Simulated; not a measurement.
# GaGeTe: crystal structure

GaGeTe in the trigonal space group R3̄m; a = 4.050 Å and c = 35.072 Å. This is the relaxed structure, by r²SCAN with rVV10 dispersion.

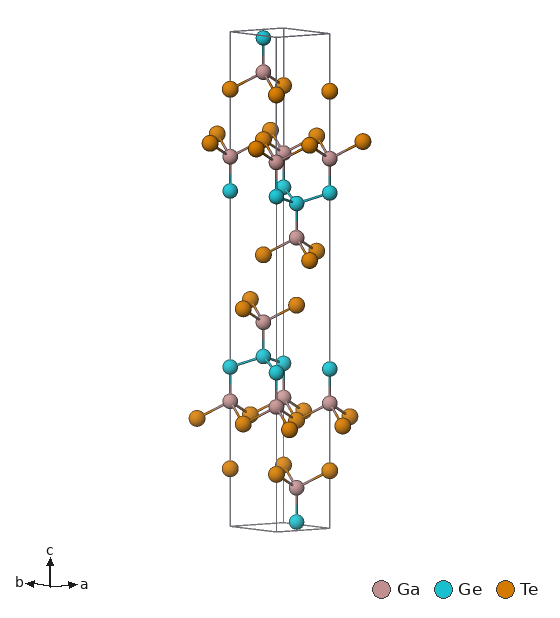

Thin lines mark the conventional cell. Atoms beyond the cell are drawn where they complete the neighbours of those inside.

**How many Ge or Te atoms surround each Ga, and how far away?** Three Te and one Ge, one at 2.43 Å and three at 2.66 Å.

**And seen from Ge: to which atoms is it bound?** To one Ga and three Ge.

**And seen from Te: to which atoms is it bound?** To three Ga.

Measured cost: 1.8 min on 8 threads of Arm Neoverse V1, shared host (cell relaxation, r2SCAN+rVV10, GaGeTe, 6 atoms, k-mesh 9×9×9, cutoff 500 eV).
